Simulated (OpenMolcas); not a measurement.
# Ho³⁺ among point charges: CASSCF levels and susceptibility, part 2 of 2

Aim: the splitting of the states of Ho³⁺ in the field of 8 point charges, its lowest levels with spin-orbit coupling and its magnetic susceptibility.

OpenMolcas 26.06; ANO-RCC-VDZP, DKH2, active space 10 electrons in 7 orbitals (4f), orbitals: highest spin of each parity. Surroundings: 8 point charges of -2 e arranged as a square antiprism (D4d), 3 Å from the ion, with a polar angle of 55.6° against the regular 57.3°. The steps go on from the part before.

### 6 RASSI: spin-orbit coupling between the states

File a.inp:

```
&RASSI
NrOfJobIphs=3 30 106 31
1 2 3 4 5 6 7 8 9 10 11 12 13 14 15 16 17 18 19 20 21 22 23 24 25 26 27
28 29 30
1 2 3 4 5 6 7 8 9 10 11 12 13 14 15 16 17 18 19 20 21 22 23 24 25 26 27
28 29 30 31 32 33 34 35 36 37 38 39 40 41 42 43 44 45 46 47 48 49 50 51
52 53 54 55 56 57 58 59 60 61 62 63 64 65 66 67 68 69 70 71 72 73 74 75
76 77 78 79 80 81 82 83 84 85 86 87 88 89 90 91 92 93 94 95 96 97 98 99
100 101 102 103 104 105 106
1 2 3 4 5 6 7 8 9 10 11 12 13 14 15 16 17 18 19 20 21 22 23 24 25 26 27
28 29 30 31
IphNames
JOB001
JOB002
JOB003
EJob
SpinOrbit
DIPRint=1.0
SOCoupling=1000.0
Subsets=2
Property=9
'ANGMOM' 1 'ANGMOM' 2 'ANGMOM' 3 'MLTPL  1' 1 'MLTPL  1' 2 'MLTPL  1' 3
'AMFI' 1 'AMFI' 2 'AMFI' 3
SOProperty=3
'ANGMOM' 1 'ANGMOM' 2 'ANGMOM' 3
```

Log:

```text
SPIN-FREE ENERGIES:
  (Shifted by EMIN (a.u.) =     -12612.0305081301)

 SF State       Relative EMIN(au)   Rel lowest level(eV)    D:o, cm**(-1)      L_eff

     1             0.0000000000        0.0000000000              0.0000         6.0
     2             0.0000000000        0.0000000000              0.0000         6.0
     3             0.0000135679        0.0003692016              2.9778         6.0
     4             0.0000135975        0.0003700057              2.9843         6.0
     5             0.0000892094        0.0024275108             19.5792         6.0
     6             0.0000892094        0.0024275108             19.5792         6.0
     7             0.0001803372        0.0049072259             39.5794         6.0
     8             0.0001803372        0.0049072259             39.5794         6.0
     9             0.0001920689        0.0052264619             42.1543         6.0
    10             0.0001920689        0.0052264619             42.1543         6.0
    11             0.0002354578        0.0064071319             51.6770         6.0
    12             0.0004428888        0.0120516173             97.2028         6.0
    13             0.0004428888        0.0120516173             97.2028         6.0
    14             0.0809543785        2.2028808604          17767.4324         3.0
    15             0.0809543785        2.2028808604          17767.4324         3.0
    16             0.0809968142        2.2040355947          17776.7459         3.0
    17             0.0809968142        2.2040355947          17776.7459         3.0
    18             0.0811312102        2.2076926962          17806.2424         0.0
    19             0.0812982480        2.2122380269          17842.9030         3.0
    20             0.0812982480        2.2122380269          17842.9030         3.0
    21             0.0814271620        2.2157459556          17871.1964         3.0
    31             0.0965790890        2.6280508943          21196.6600         7.0
    32             0.0965790890        2.6280508943          21196.6600         7.0
    33             0.0965856368        2.6282290685          21198.0970         7.0
    34             0.0965856368        2.6282290685          21198.0970         7.0
    35             0.0965864464        2.6282510985          21198.2747         7.0
    36             0.0965865177        2.6282530406          21198.2904         7.0
    37             0.0965995585        2.6286078980          21201.1525         7.0
    38             0.0965995585        2.6286078980          21201.1525         7.0
    39             0.0966045507        2.6287437433          21202.2482         7.0
    40             0.0966045507        2.6287437433          21202.2482         7.0
    41             0.0966259382        2.6293257261          21206.9422         7.0
    42             0.0966259382        2.6293257261          21206.9422         7.0
    43             0.0966426453        2.6297803499          21210.6090         7.0
    44             0.0966426453        2.6297803499          21210.6090         7.0
    45             0.0966489006        2.6299505657          21211.9818         7.0
    46             0.1233557714        3.3566815404          27073.4624         5.0
    47             0.1233557714        3.3566815404          27073.4624         5.0
    48             0.1234049352        3.3580193556          27084.2527         5.0
    49             0.1234049352        3.3580193556          27084.2527         5.0
Eigenvalues of complex Hamiltonian:
   -----------------------------------
  (Shifted by EMIN (a.u.) =     -12612.0305081301)

 SO State       Relative EMIN(au)   Rel lowest level(eV)    D:o, cm**(-1)     J-value

     1            -0.0368629740        0.0000000000              0.0000         6.4
     2            -0.0368629740        0.0000000000              0.0000         6.4
     3            -0.0368625532        0.0000114496              0.0923         7.0
     4            -0.0368625425        0.0000117428              0.0947         7.0
     5            -0.0368206008        0.0011530350              9.2999         7.5
     6            -0.0368206008        0.0011530349              9.2999         7.5
     7            -0.0367998765        0.0017169700             13.8483         5.5
     8            -0.0367998765        0.0017169700             13.8483         5.5
     9            -0.0367643925        0.0026825407             21.6362         7.8
    10            -0.0367643925        0.0026825399             21.6361         7.8
    11            -0.0367189937        0.0039179032             31.6000         7.9
    12            -0.0367189937        0.0039179032             31.6000         7.9
    13            -0.0367017932        0.0043859546             35.3751         8.0
    14            -0.0366663798        0.0053496001             43.1474         4.3
    15            -0.0366663798        0.0053496001             43.1474         4.3
    16            -0.0364834966        0.0103261057             83.2857         2.4
    17            -0.0364834966        0.0103261057             83.2857         2.4
    18            -0.0131734703        0.6446242363           5199.2451         5.8
    19            -0.0131734623        0.6446244543           5199.2469         5.8
    20            -0.0131629430        0.6449106974           5201.5556         6.4
    21            -0.0131629430        0.6449106975           5201.5556         6.4
    22            -0.0131487240        0.6452976161           5204.6763         5.1
    23            -0.0131487240        0.6452976161           5204.6763         5.1
    24            -0.0131381960        0.6455840976           5206.9869         6.7
    25            -0.0131381961        0.6455840960           5206.9869         6.7
    26            -0.0131158674        0.6461916901           5211.8875         6.9
    27            -0.0131158674        0.6461916901           5211.8875         6.9
    28            -0.0131070965        0.6464303596           5213.8125         7.0
    29            -0.0130641576        0.6475987852           5223.2365         4.0
    30            -0.0130641576        0.6475987852           5223.2365         4.0
    31            -0.0128978214        0.6521250240           5259.7430         2.2
    32            -0.0128978214        0.6521250240           5259.7430         2.2
    33             0.0039916662        1.1117113953           8966.5571         5.3
    34             0.0039916662        1.1117113954           8966.5571         5.3
    35             0.0039989282        1.1119090026           8968.1509         4.6
    36             0.0039989473        1.1119095231           8968.1551         4.6
    37             0.0040002388        1.1119446666           8968.4386         5.7
    38             0.0040002387        1.1119446652           8968.4386         5.7
    39             0.0040100160        1.1122107173           8970.5844         5.9
    40             0.0040100160        1.1122107173           8970.5844         5.9
    41             0.0040140224        1.1123197388           8971.4637         6.0
Weights of the five most important spin-orbit-free states for each spin-orbit state.

 SO State  Total energy (au)           Spin-free states, spin, and weights
 -------------------------------------------------------------------------------------------------------
    1        -0.036863       3 2.0  0.2224    4 2.0  0.2224    2 2.0  0.1859    1 2.0  0.1859    8 2.0  0.1133
    2        -0.036863       3 2.0  0.2224    4 2.0  0.2224    1 2.0  0.1859    2 2.0  0.1859    7 2.0  0.1133
    3        -0.036863       1 2.0  0.2284    2 2.0  0.2284    3 2.0  0.2054    6 2.0  0.1277    5 2.0  0.1277
    4        -0.036863       1 2.0  0.2284    2 2.0  0.2284    4 2.0  0.2054    5 2.0  0.1277    6 2.0  0.1277
    5        -0.036821       2 2.0  0.2358    5 2.0  0.2135    6 2.0  0.2135    9 2.0  0.0847   10 2.0  0.0847
    6        -0.036821       1 2.0  0.2358    5 2.0  0.2135    6 2.0  0.2135   10 2.0  0.0847    9 2.0  0.0847
    7        -0.036800       3 2.0  0.2613    4 2.0  0.2613    8 2.0  0.1872    7 2.0  0.1872   12 2.0  0.0231
    8        -0.036800       3 2.0  0.2613    4 2.0  0.2613    8 2.0  0.1872    7 2.0  0.1872   13 2.0  0.0231
    9        -0.036764       6 2.0  0.3509    9 2.0  0.1857   10 2.0  0.1857   11 2.0  0.1077    2 2.0  0.0524
   10        -0.036764       5 2.0  0.3509   10 2.0  0.1857    9 2.0  0.1857   11 2.0  0.1077    2 2.0  0.0524
   11        -0.036719      10 2.0  0.3736   11 2.0  0.3034    9 2.0  0.0831    6 2.0  0.0821    5 2.0  0.0821
   12        -0.036719       9 2.0  0.3736   11 2.0  0.3034   10 2.0  0.0831    6 2.0  0.0821    5 2.0  0.0821
```

These steps took 63 s in all on 1 thread of Arm Neoverse V2, shared host.

States without spin-orbit coupling:

```csv
state,degeneracy,E (cm-1),free-ion L (%)
quintet,2,0,I (100)
quintet,2,3,I (100)
quintet,2,20,I (100)
quintet,2,40,I (100)
quintet,2,42,I (100)
quintet,1,52,I (100)
quintet,2,97,I (100)
quintet,2,17767,F (100)
quintet,2,17777,F (100)
quintet,1,17806,S (100)
quintet,2,17843,F (100)
quintet,1,17871,F (100)
triplet,2,21197,K (100)
triplet,4,21198,K (100)
triplet,2,21201,K (100)
triplet,2,21202,K (100)
triplet,2,21207,K (100)
triplet,2,21211,K (100)
triplet,1,21212,K (100)
triplet,2,27073,H (100)
triplet,2,27084,H (100)
triplet,2,27092,H (100)
triplet,2,27104,H (100)
triplet,1,27113,H (100)
```

With spin-orbit coupling:

```json
{"E (cm-1)": "0.0", "Degeneracy": "2", "2S+1": "5", "J": "8.00", "abs mJ (%)": "5 (100)", "g": "0.00 0.00 12.44"}
{"E (cm-1)": "0.1", "Degeneracy": "2", "2S+1": "5", "J": "8.00", "abs mJ (%)": "4 (100)", "g": "0.00 0.00 9.94"}
{"E (cm-1)": "9.3", "Degeneracy": "2", "2S+1": "5", "J": "8.00", "abs mJ (%)": "3 (100)", "g": "0.00 0.00 7.45"}
{"E (cm-1)": "13.9", "Degeneracy": "2", "2S+1": "5", "J": "8.00", "abs mJ (%)": "6 (100)", "g": "0.00 0.00 14.93"}
{"E (cm-1)": "21.6", "Degeneracy": "2", "2S+1": "5", "J": "8.00", "abs mJ (%)": "2 (100)", "g": "0.00 0.00 4.96"}
{"E (cm-1)": "31.6", "Degeneracy": "2", "2S+1": "5", "J": "8.00", "abs mJ (%)": "1 (100)", "g": "0.00 0.00 2.48"}
{"E (cm-1)": "35.4", "Degeneracy": "1", "2S+1": "5", "J": "8.00", "abs mJ (%)": "0 (100)", "g": ""}
{"E (cm-1)": "43.2", "Degeneracy": "2", "2S+1": "5", "J": "8.00", "abs mJ (%)": "7 (100)", "g": "0.00 0.00 17.41"}
{"E (cm-1)": "83.3", "Degeneracy": "2", "2S+1": "5", "J": "8.00", "abs mJ (%)": "8 (100)", "g": "0.00 0.00 19.89"}
{"E (cm-1)": "5199", "Degeneracy": "2", "2S+1": "5", "J": "7.00", "abs mJ (%)": "4 (100)", "g": "0.00 0.00 9.41"}
{"E (cm-1)": "5202", "Degeneracy": "2", "2S+1": "5", "J": "7.00", "abs mJ (%)": "3 (100)", "g": "0.00 0.00 7.05"}
{"E (cm-1)": "5205", "Degeneracy": "2", "2S+1": "5", "J": "7.00", "abs mJ (%)": "5 (100)", "g": "0.00 0.00 11.77"}
{"E (cm-1)": "5207", "Degeneracy": "2", "2S+1": "5", "J": "7.00", "abs mJ (%)": "2 (100)", "g": "0.00 0.00 4.69"}
{"E (cm-1)": "5212", "Degeneracy": "2", "2S+1": "5", "J": "7.00", "abs mJ (%)": "1 (100)", "g": "0.00 0.00 2.34"}
{"E (cm-1)": "5214", "Degeneracy": "1", "2S+1": "5", "J": "7.00", "abs mJ (%)": "0 (100)", "g": ""}
{"E (cm-1)": "5223", "Degeneracy": "2", "2S+1": "5", "J": "7.00", "abs mJ (%)": "6 (100)", "g": "0.00 0.00 14.11"}
{"E (cm-1)": "5260", "Degeneracy": "2", "2S+1": "5", "J": "7.00", "abs mJ (%)": "7 (100)", "g": "0.00 0.00 16.44"}
{"E (cm-1)": "8967", "Degeneracy": "2", "2S+1": "5", "J": "6.00", "abs mJ (%)": "3 (100)", "g": "0.00 0.00 6.44"}
{"E (cm-1)": "8968", "Degeneracy": "2", "2S+1": "5", "J": "6.00", "abs mJ (%)": "4 (100)", "g": "0.00 0.00 8.60"}
{"E (cm-1)": "8968", "Degeneracy": "2", "2S+1": "5", "J": "6.00", "abs mJ (%)": "2 (100)", "g": "0.00 0.00 4.28"}
{"E (cm-1)": "8971", "Degeneracy": "2", "2S+1": "5", "J": "6.00", "abs mJ (%)": "1 (100)", "g": "0.00 0.00 2.14"}
{"E (cm-1)": "8971", "Degeneracy": "1", "2S+1": "5", "J": "6.00", "abs mJ (%)": "0 (100)", "g": ""}
{"E (cm-1)": "8980", "Degeneracy": "2", "2S+1": "5", "J": "6.00", "abs mJ (%)": "5 (100)", "g": "0.00 0.00 10.74"}
{"E (cm-1)": "9016", "Degeneracy": "2", "2S+1": "5", "J": "6.00", "abs mJ (%)": "6 (100)", "g": "0.00 0.00 12.85"}
```

The table of states holds 24 of 89 computed; the rest, higher up, is left out. Principal g values are given for doublets only; a zero marks a field direction without first-order Zeeman splitting.

Powder χT (cm³ K/mol): 10.28 at 2 K, 11.75 at 5 K, 12.83 at 10 K, 13.48 at 20 K, 13.82 at 50 K, 13.89 at 100 K, 13.91 at 150 K, 13.92 at 200 K, 13.92 at 250 K, 13.93 at 300 K.

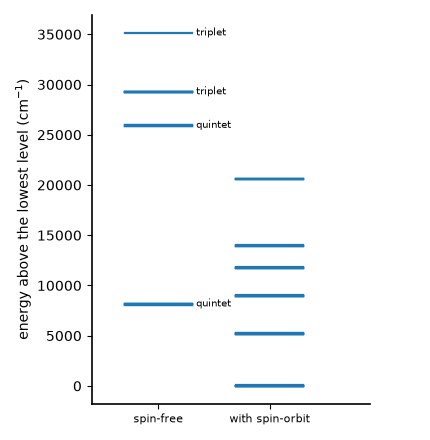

The states in the field without (left) and with (right) spin-orbit coupling.

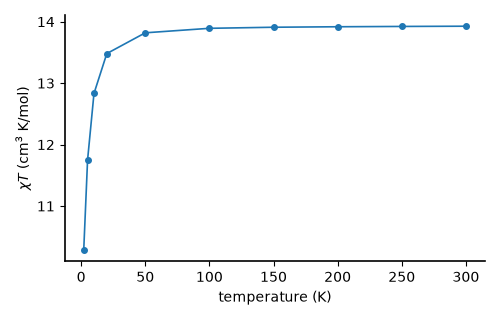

χT against temperature.

Stevens parameters of the J = 8 multiplet, 83 cm⁻¹ wide (cm⁻¹): B20 = 2.453e-01, B40 = 1.470e-03, B60 = -2.914e-06.

Orbitals of the lowest block (energies include the constant potential of the surroundings):

| shell | space | energy (hartree) | mean occupation | ⟨r²⟩ (bohr²) |
| --- | --- | --- | --- | --- |
| 1s | inactive | -2049.5478 | 2.000 | 0.000555 |
| 2s | inactive | -346.3021 | 2.000 | 0.00908 |
| 2p | inactive | -307.2770 | 6.000 | 0.00737 |
| 3s | inactive | -78.1115 | 2.000 | 0.0600 |
| 3p | inactive | -65.8705 | 6.000 | 0.0602 |
| 3d | inactive | -49.9176 | 10.000 | 0.0506 |
| 4s | inactive | -15.1184 | 2.000 | 0.304 |
| 4p | inactive | -10.9729 | 6.000 | 0.343 |
| 4d | inactive | -5.1671 | 10.000 | 0.413 |
| 4f | RAS2 |  | 10.000 | 0.762 |
| 5s | inactive | -0.5518 | 2.000 | 1.84 |
| 5p | inactive | 0.5635 | 6.000 | 2.44 |

### 7 Results

The summary covers parts 1 to 2.

```
                                            quantity                                value
                                              method                               CASSCF
                              spin-free ground state  quintet, 2-fold in its orbital part
first state of the same spin within the active space                 quintet at 2.98 cm⁻¹
                                        lowest level        2-fold, g = 0.00, 0.00, 12.44
                                          next level                             0.1 cm⁻¹
                                         χT at 300 K                      13.93 cm³ K/mol
                           effective moment at 300 K                             10.55 μB
```

What this shows: The spin-free ground state (quintet) comes to 100 % from free-ion I terms and keeps the highest spin of the shell. The triplets, singlets rest on orbitals optimised for another spin in at least one step, which raises them against the optimised states. Not all states of the active space went into the spin-orbit step. High states of lower spin are left out of the spin-orbit mixing, and CASSCF puts spin-flip levels too high. This is an electrostatic model: the charges have no orbitals.
